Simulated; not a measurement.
# Geometry relaxation of Zn₂S₂ (charge +1)

System: Zn₂S₂, charge +1, multiplicity 2.
Method: UKS r2SCAN-D4/def2-SVP.

The geometry: GFN1-xTB start. Figures and captions count atoms from 1; the log counts them from 0 in places.

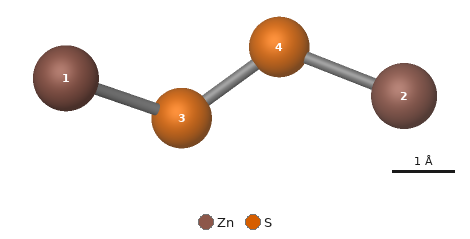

*The structure as given in the input (ball-and-stick view, seen on its broad side; atoms are numbered from 1 in the order of the input). Sticks mark near contacts.*

Bond lengths as drawn: S–S 1.97 Å and S–Zn 2.23 Å.

### Input
```yaml
crystal:
  periodic: [false, false, false]
  atoms:
    - {symbol: Zn, position_ang: [1.558870, -1.840840, 1.414240]}
    - {symbol: Zn, position_ang: [-0.901040, 1.967900, -1.768490]}
    - {symbol: S, position_ang: [-0.128210, -1.025560, 0.196000]}
    - {symbol: S, position_ang: [-0.529620, 0.898500, 0.158250]}
basis:
  gaussian: {orbitals: def2-SVP}
total_charge: 1
magnetization: {spin_polarized: true, initial_magnetization: 1}
hamiltonian: {xc: r2scan, dispersion: d4}
scf: {lower_state_search: "off"}
output: {orbitals: {seedname: orbitals}}
relax: {f_tol: 0.02, max_steps: 100}
```

Machine: 4 threads of Arm Neoverse V1, 23 GiB of memory available, shared host.

Run as:
```bash
dft run in.yaml --threads 4 --pin off --events-out ev --progress --plain --max-ram 4787MiB
```

### What the program printed
```
Functional definition: r2SCAN
  name "r2SCAN"
  cite "Furness, Kaplan, Ning, Perdew & Sun, J. Phys. Chem. Lett. 11, 8208 (2020) doi:10.1021/acs.jpclett.0c02405"
  cite "Furness, Kaplan, Ning, Perdew & Sun, J. Phys. Chem. Lett. 11, 9248 (2020) doi:10.1021/acs.jpclett.0c03077"
  parent r2scan
  parameter k0 = 0.174
  parameter k1 = 0.065
  parameter a1 = 4.9479
  exchange = r2scan_x(k0 = k0, k1 = k1, a1 = a1)
  correlation = r2scan_c
these checks for a lower state are left out or cut short: stability, starts, cluster_reference, orbital_swaps, neighbouring_geometries, increment
1126 factors; their error is unknown
mean field evaluation 1: about -118459.1816 eV, gradient 5.4e1 eV
mean field evaluation 2: about -118248.0024 eV, gradient 1.6e2 eV
mean field evaluation 4: about -118477.7720 eV, gradient 1.5e1 eV
mean field evaluation 8: about -118479.7637 eV, gradient 3.7e-1 eV
mean field evaluation 16: about -118479.6794 eV, gradient 4.2e-3 eV
mean field -118479.67939434 eV, -4354.0479093310 hartree, gradient 7.2e-6 eV, S^2 0.797606; 0 other end points of the search recorded, 0 dependent functions left out
the calculation of the forces begins
reference -118479.67941955 eV, -4354.0479102573 hartree; 46, 45 occupied and 52, 53 virtual orbitals, 1126 factors
relax step   1: F+E_penalty+E_count = -118479.71930152 eV  Δ(F+E_penalty+E_count) = +0.000e0 eV  max|allowed force component| = 1.063e0 eV/Å  Δτ_max = 0.0000 Å  (24 SCF iters, accepted)
these checks for a lower state are left out or cut short: stability, starts, cluster_reference, orbital_swaps, neighbouring_geometries, increment
1126 factors; their error is unknown
mean field evaluation 32: about -118479.6765 eV, gradient 5.5e0 eV
mean field -118479.83702656 eV, -4354.0537022082 hartree, gradient 3.4e-6 eV, S^2 0.801799; 0 other end points of the search recorded, 0 dependent functions left out
the calculation of the forces begins
reference -118479.83705193 eV, -4354.0537031405 hartree; 46, 45 occupied and 52, 53 virtual orbitals, 1126 factors
relax step   2: F+E_penalty+E_count = -118479.87791427 eV  Δ(F+E_penalty+E_count) = -1.586e-1 eV  max|allowed force component| = 2.123e-1 eV/Å  Δτ_max = 0.1242 Å  (31 SCF iters, accepted)
these checks for a lower state are left out or cut short: stability, starts, cluster_reference, orbital_swaps, neighbouring_geometries, increment
1126 factors; their error is unknown
mean field -118479.85340243 eV, -4354.0543040101 hartree, gradient 7.2e-6 eV, S^2 0.807705; 0 other end points of the search recorded, 0 dependent functions left out
the calculation of the forces begins
reference -118479.85342783 eV, -4354.0543049438 hartree; 46, 45 occupied and 52, 53 virtual orbitals, 1126 factors
relax step   3: F+E_penalty+E_count = -118479.89484330 eV  Δ(F+E_penalty+E_count) = -1.693e-2 eV  max|allowed force component| = 8.382e-2 eV/Å  Δτ_max = 0.0932 Å  (26 SCF iters, accepted)
these checks for a lower state are left out or cut short: stability, starts, cluster_reference, orbital_swaps, neighbouring_geometries, increment
1126 factors; their error is unknown
mean field -118479.86001083 eV, -4354.0545468646 hartree, gradient 4.4e-6 eV, S^2 0.813346; 0 other end points of the search recorded, 0 dependent functions left out
the calculation of the forces begins
reference -118479.86003632 eV, -4354.0545478012 hartree; 46, 45 occupied and 52, 53 virtual orbitals, 1126 factors
relax step   4: F+E_penalty+E_count = -118479.90168108 eV  Δ(F+E_penalty+E_count) = -6.838e-3 eV  max|allowed force component| = 8.684e-2 eV/Å  Δτ_max = 0.0563 Å  (26 SCF iters, accepted)
these checks for a lower state are left out or cut short: stability, starts, cluster_reference, orbital_swaps, neighbouring_geometries, increment
1126 factors; their error is unknown
mean field -118479.86078779 eV, -4354.0545754174 hartree, gradient 4.1e-6 eV, S^2 0.815172; 0 other end points of the search recorded, 0 dependent functions left out
the calculation of the forces begins
reference -118479.86081332 eV, -4354.0545763553 hartree; 46, 45 occupied and 52, 53 virtual orbitals, 1126 factors
relax step   5: F+E_penalty+E_count = -118479.90248768 eV  Δ(F+E_penalty+E_count) = -8.066e-4 eV  max|allowed force component| = 1.054e-2 eV/Å  Δτ_max = 0.0178 Å  (27 SCF iters, accepted)
```

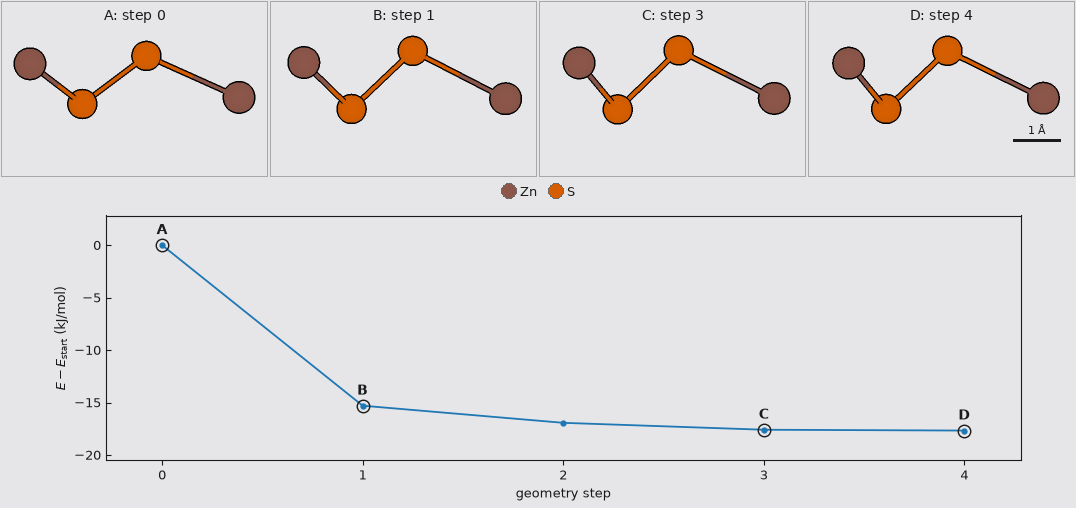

*Frames of the relaxation (ball-and-stick view, seen at a tilt) above the curves, on which the letters mark them (the first geometry is step 0 here and step 1 in the log).*

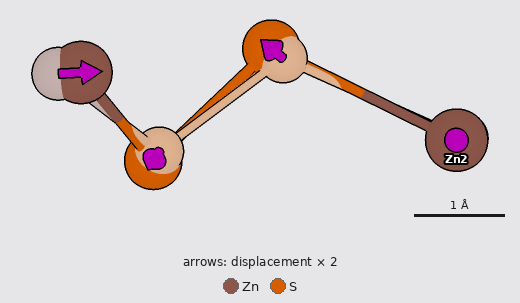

*Start (faint) and end (solid) with the displacements as pink arrows, magnified 2 times (ball-and-stick view, seen at a tilt). The two geometries are laid on each other by the best rigid fit.*

After 4 geometry steps the energy has fallen by 17.7 kJ/mol. Largest force component: 1.1 eV/Å at the start, 0.011 eV/Å at the end. The largest moves after the best rigid fit, 0.26 Å, are those of Zn1 and Zn2. By element the largest moves are Zn 0.26 Å, S 0.21 Å. Among the contacts that change: Zn2–S4 2.235 → 2.305 Å, Zn1–S3 2.235 → 2.305 Å, S3–S4 1.966 → 2.024 Å. Among the angles that change: Zn1–S3–S4 121.4° → 109.4°. (Atoms are counted from 1 in the order of the input.)

```
Total energy: -118479.90251320 eV, -4354.0561087978 hartree
Atom 0 at     1.632762    -1.657362     1.254015 Å, force     0.001121    -0.001850     0.001075 eV/Å
Atom 1 at    -0.679706     1.844752    -1.766364 Å, force    -0.000850     0.001978    -0.001492 eV/Å
Atom 2 at    -0.323925    -1.090824     0.175299 Å, force    -0.001286     0.010408     0.001697 eV/Å
Atom 3 at    -0.629131     0.903434     0.337051 Å, force     0.001014    -0.010536    -0.001279 eV/Å
Dipole moment:     0.557646     0.109680    -0.299825 e Å
Checks for a lower state left out: stability, starts, cluster_reference, orbital_swaps, neighbouring_geometries, increment
```

### Trajectory as extended XYZ (Å, eV, eV/Å), 5 frames, from step=1 to step=5
```
4
Properties=species:S:1:pos:R:3:forces:R:3 step=1 energy=-118479.71930
Zn    1.5589   -1.8408    1.4142    0.5389  -0.0147   0.3145
Zn   -0.9010    1.9679   -1.7685    0.0142   0.1262  -0.6111
S    -0.1282   -1.0256    0.1960   -0.4973  -1.0630  -0.6306
S    -0.5296    0.8985    0.1583   -0.0558   0.9515   0.9271
4
Properties=species:S:1:pos:R:3:forces:R:3 step=2 energy=-118479.87791
Zn    1.5667   -1.7430    1.3681    0.1489   0.0165   0.0323
Zn   -0.8307    1.8864   -1.7638    0.0537   0.0261  -0.1431
S    -0.2146   -1.0681    0.1175   -0.1737  -0.0846  -0.1015
S    -0.5215    0.9247    0.2782   -0.0289   0.0421   0.2123
4
Properties=species:S:1:pos:R:3:forces:R:3 step=3 energy=-118479.89484
Zn    1.5894   -1.6758    1.3075    0.0268  -0.0175  -0.0340
Zn   -0.7505    1.8406   -1.7584    0.0358   0.0305  -0.0011
S    -0.2819   -1.0817    0.1157    0.0039  -0.0028   0.0838
S    -0.5570    0.9168    0.3351   -0.0665  -0.0102  -0.0488
4
Properties=species:S:1:pos:R:3:forces:R:3 step=4 energy=-118479.90168
Zn    1.6241   -1.6615    1.2672   -0.0120  -0.0014  -0.0188
Zn   -0.6960    1.8442   -1.7661    0.0088   0.0006   0.0199
S    -0.3159   -1.0914    0.1596    0.0083   0.0868   0.0425
S    -0.6123    0.9087    0.3393   -0.0050  -0.0860  -0.0436
4
Properties=species:S:1:pos:R:3:forces:R:3 step=5 energy=-118479.90249
Zn    1.6328   -1.6574    1.2540    0.0011  -0.0019   0.0011
Zn   -0.6797    1.8448   -1.7664   -0.0008   0.0020  -0.0015
S    -0.3239   -1.0908    0.1753   -0.0013   0.0104   0.0017
S    -0.6291    0.9034    0.3371    0.0010  -0.0105  -0.0013
```

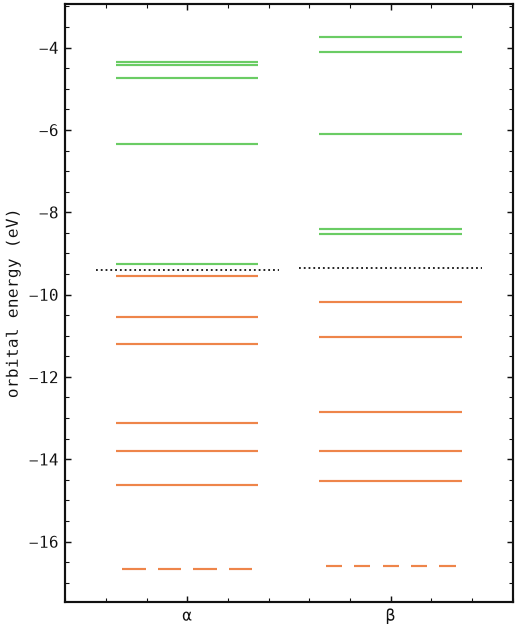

*Orbital energies near the frontier for α and β spins; the dotted line parts filled from empty levels, and levels within 0.02 eV of each other stand side by side.*

α: highest filled −9.55 eV, lowest empty −9.26 eV, 0.29 eV apart; β: highest filled −10.18 eV, lowest empty −8.53 eV, 1.65 eV apart.

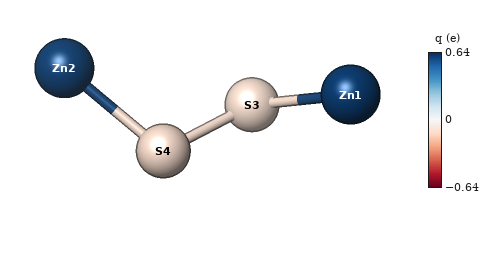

*Mulliken charges, as the colour of each atom (ball-and-stick view, seen at a tilt; atoms are numbered from 1 in the order of the input; Mulliken charges depend strongly on the basis).*

By element: Zn +0.61 and S −0.11 e.

### Key numbers

- outcome: converged
- total energy: −118479.9025 eV
- mean-field energy: −118479.8608 eV
- dispersion energy: −0.0417 eV
- ⟨S²⟩: 0.815
- HOMO (either spin): −9.55 eV
- LUMO (either spin): −9.26 eV
- largest force (length of the vector) at the end: 0.011 eV/Å
- wall time: 15 s (CPU time 54 s)
- peak memory: 0.18 GiB
